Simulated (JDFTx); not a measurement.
# Band-structure run of P

System: P (4 atoms in the cell).
Method: Kohn-Sham DFT of a periodic cell, LDA, PseudoDojo-SR-LDA-0.4.1-standard, no spin polarisation (JDFTx 1.7.0 (patched build)).

The structure derives from a Materials Project entry.

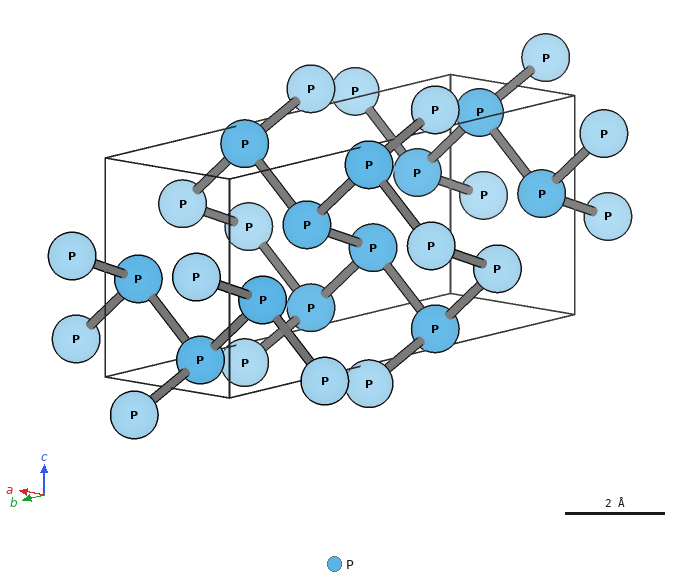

Figure 1. The structure as given in the input (ball-and-stick view of the cell 2 times as large as that of the calculation, set on its symmetry axes, seen at an oblique angle; neighbours outside the cell are drawn fainter). An atom can appear more than once, as a periodic image.

**The input**
```
lattice \
    3.1137832283     3.1137832283     0.0000000000 \
  -10.3274245612    10.3274245612     0.0000000000 \
    0.0000000000     0.0000000000     8.5862268752
coords-type Cartesian
ion P      3.1137832283    -8.3475153740     5.0557006372 1
ion P      3.1137832283     8.3475153740     3.5305262380 1
ion P      3.1137832283    -1.9799091872     0.7625871996 1
ion P      3.1137832283     1.9799091872     7.8236396756 1

ion-species pseudo/P.upf
elec-cutoff 24 192
elec-ex-corr lda-PW
elec-smearing Fermi 0.0018374661
elec-n-bands 16
electronic-minimize nIterations 30 energyDiffThreshold 1e-06
davidson-band-ratio 1.3
forces-output-coords Cartesian
include path.kpoints
symmetries none
fix-electron-density run.$VAR

dump-name bands.$VAR
dump End Ecomponents EigStats BandEigs Kpoints Forces
```

**File path.kpoints**
```
kpoint +0.0000000000 +0.0000000000 +0.0000000000 0.020000000000
kpoint +0.0545453015 +0.0545453015 +0.0000000000 0.020000000000
kpoint +0.1090906029 +0.1090906029 +0.0000000000 0.020000000000
kpoint +0.1636359044 +0.1636359044 +0.0000000000 0.020000000000
kpoint +0.2181812058 +0.2181812058 +0.0000000000 0.020000000000
kpoint +0.2727265073 +0.2727265073 +0.0000000000 0.020000000000
kpoint +0.0000000000 +0.5000000000 +0.0000000000 0.020000000000
kpoint +0.0000000000 +0.5000000000 +0.1666666667 0.020000000000
kpoint +0.0000000000 +0.5000000000 +0.3333333333 0.020000000000
kpoint +0.0000000000 +0.5000000000 +0.5000000000 0.020000000000
kpoint +0.2727265073 +0.2727265073 +0.5000000000 0.020000000000
kpoint +0.2272720894 +0.2272720894 +0.5000000000 0.020000000000
kpoint +0.1818176715 +0.1818176715 +0.5000000000 0.020000000000
kpoint +0.1363632536 +0.1363632536 +0.5000000000 0.020000000000
kpoint +0.0909088358 +0.0909088358 +0.5000000000 0.020000000000
kpoint +0.0454544179 +0.0454544179 +0.5000000000 0.020000000000
kpoint +0.0000000000 +0.0000000000 +0.5000000000 0.020000000000
kpoint +0.0000000000 +0.0000000000 +0.3750000000 0.020000000000
kpoint +0.0000000000 +0.0000000000 +0.2500000000 0.020000000000
kpoint +0.0000000000 +0.0000000000 +0.1250000000 0.020000000000
kpoint +0.0000000000 +0.0000000000 +0.0000000000 0.020000000000
kpoint -0.1666666667 +0.1666666667 +0.0000000000 0.020000000000
kpoint -0.3333333333 +0.3333333333 +0.0000000000 0.020000000000
kpoint -0.5000000000 +0.5000000000 +0.0000000000 0.020000000000
kpoint -0.4545453015 +0.5454546985 +0.0000000000 0.020000000000
kpoint -0.4090906029 +0.5909093971 +0.0000000000 0.020000000000
kpoint -0.3636359044 +0.6363640956 +0.0000000000 0.020000000000
kpoint -0.3181812058 +0.6818187942 +0.0000000000 0.020000000000
kpoint -0.2727265073 +0.7272734927 +0.0000000000 0.020000000000
kpoint -0.2727265073 +0.7272734927 +0.1250000000 0.020000000000
kpoint -0.2727265073 +0.7272734927 +0.2500000000 0.020000000000
kpoint -0.2727265073 +0.7272734927 +0.3750000000 0.020000000000
kpoint -0.2727265073 +0.7272734927 +0.5000000000 0.020000000000
kpoint -0.3106054227 +0.6893945773 +0.5000000000 0.020000000000
kpoint -0.3484843382 +0.6515156618 +0.5000000000 0.020000000000
kpoint -0.3863632536 +0.6136367464 +0.5000000000 0.020000000000
kpoint -0.4242421691 +0.5757578309 +0.5000000000 0.020000000000
kpoint -0.4621210845 +0.5378789155 +0.5000000000 0.020000000000
kpoint -0.5000000000 +0.5000000000 +0.5000000000 0.020000000000
kpoint -0.5000000000 +0.5000000000 +0.4166666667 0.020000000000
kpoint -0.5000000000 +0.5000000000 +0.3333333333 0.020000000000
kpoint -0.5000000000 +0.5000000000 +0.2500000000 0.020000000000
kpoint -0.5000000000 +0.5000000000 +0.1666666667 0.020000000000
kpoint -0.5000000000 +0.5000000000 +0.0833333333 0.020000000000
kpoint -0.5000000000 +0.5000000000 +0.0000000000 0.020000000000
kpoint +0.0000000000 +0.0000000000 +0.5000000000 0.020000000000
kpoint -0.1250000000 +0.1250000000 +0.5000000000 0.020000000000
kpoint -0.2500000000 +0.2500000000 +0.5000000000 0.020000000000
kpoint -0.3750000000 +0.3750000000 +0.5000000000 0.020000000000
kpoint -0.5000000000 +0.5000000000 +0.5000000000 0.020000000000
```

Launch command:
```bash
jdftx -c 1 -i bands.in -o bands.out
```

**Output**
```
*************** JDFTx 1.7.0 (patched build) ***************

Input parsed successfully to the following command list (including defaults):
[... the input with its defaults ...]

---------- Initializing the Grid ----------
R =
[      3.11378      3.11378            0  ]
[     -10.3274      10.3274            0  ]
[            0            0      8.58623  ]
unit cell volume = 552.221
G =
[    1.00893  -0.304199          0  ]
[    1.00893   0.304199         -0  ]
[         -0          0   0.731775  ]
Minimum fftbox size, Smin = [  68  68  56  ]
Chosen fftbox size, S = [  70  70  56  ]

---------- Initializing tighter grid for wavefunction operations ----------
R =
[      3.11378      3.11378            0  ]
[     -10.3274      10.3274            0  ]
[            0            0      8.58623  ]
unit cell volume = 552.221
G =
[    1.00893  -0.304199          0  ]
[    1.00893   0.304199         -0  ]
[         -0          0   0.731775  ]
Minimum fftbox size, Smin = [  48  48  40  ]
Chosen fftbox size, S = [  48  48  40  ]

---------- Exchange Correlation functional ----------
Initalized Slater LDA exchange.
Initalized Perdew-Wang LDA correlation.

---------- Setting up pseudopotentials ----------
Width of ionic core gaussian charges (only for fluid interactions / plotting) set to 0

Reading pseudopotential file 'pseudo/P.upf':
  'P' pseudopotential, 'SLA  PW   NOGX NOGC' functional
  Generated using ONCVPSP code by D. R. Hamann
  5 valence electrons, 2 orbitals, 6 projectors, 1001 radial grid points, with lMax = 2
    3S    l: 0   occupation:  2.0   eigenvalue: -0.515099
    3P    l: 1   occupation:  3.0   eigenvalue: -0.205677
  Core radius for overlap checks: 1.66 bohrs.

Initialized 1 species with 4 total atoms.

Folded 50 k-points by 1x1x1 to 50 k-points.

---------- Setting up k-points, bands, fillings ----------
No reducable k-points.
Computing the number of bands and number of electrons
Calculating initial fillings.
nElectrons:  20.000000   nBands: 16   nStates: 50

----- Setting up reduced wavefunction bases (one per k-point) -----
average nbasis = 3099.780 , ideal nbasis = 3101.156

---------- Setting up ewald sum ----------
Optimum gaussian width for ewald sums = 2.597792 bohr.
Real space sum over 1521 unit cells with max indices [  6  6  4  ]
Reciprocal space sum over 3757 terms with max indices [  8  8  6  ]

---------- Allocating electronic variables ----------
Reading n from file 'run.n' ... done
Initializing wave functions:  linear combination of atomic orbitals

----------- Band structure minimization -------------
Minimization will be done independently for each quantum number.

---- Minimization of quantum number:     0  [ +0.0000000 +0.0000000 +0.0000000 ]  0.040000000 ----
BandDavidson: Iter:   0  Eband: +0.102788106824451
BandDavidson: Iter:   1  Eband: +0.089106617656193  dEband: -1.368149e-02
BandDavidson: Iter:   2  Eband: +0.086023129640214  dEband: -3.083488e-03
BandDavidson: Iter:   3  Eband: +0.085193004718905  dEband: -8.301249e-04
[... 864 lines of inner loops ...]
BandDavidson: Iter:  11  Eband: +0.082066687758412  dEband: -1.712775e-06
BandDavidson: Iter:  12  Eband: +0.082065820917791  dEband: -8.668406e-07
BandDavidson: Converged (dEband<1.000000e-06)
	FillingsUpdate:  mu: +0.244976570  nElectrons: 20.000000
WARNING: these k-points are no uniform mesh, so that mu and the fillings of partly filled bands are only those of these points: take mu from the calculation that made the density or potential.

Dumping 'bands.eigStats' ...
	eMin: -0.337324 at state 20 ( [ +0.000000 +0.000000 +0.000000 ] spin 0 )
	HOMO: +0.244657 at state 23 ( [ +0.500000 +0.500000 +0.000000 ] spin 0 )
	mu  : +0.244977
	LUMO: +0.245230 at state 44 ( [ +0.500000 +0.500000 +0.000000 ] spin 0 )
	eMax: +0.468671 at state 20 ( [ +0.000000 +0.000000 +0.000000 ] spin 0 )
	HOMO-LUMO gap: +0.000574
	Optical gap  : +0.000574 at state 23 ( [ +0.500000 +0.500000 +0.000000 ] spin 0 )
Done!
```

**Results in brief**

| quantity | value |
| --- | --- |
| outcome | converged |
| space group (tolerance 0.01 Å) | Cmce (64) |
| electrons treated | 20 |
| Fermi energy | 6.664 eV |
| gap on the band path | 0.02 eV |
| hardware | 1 thread of Arm Neoverse V1, 24 GiB of memory available, shared host |
| wall time | 58 s |
| peak memory | 0.1 GiB |
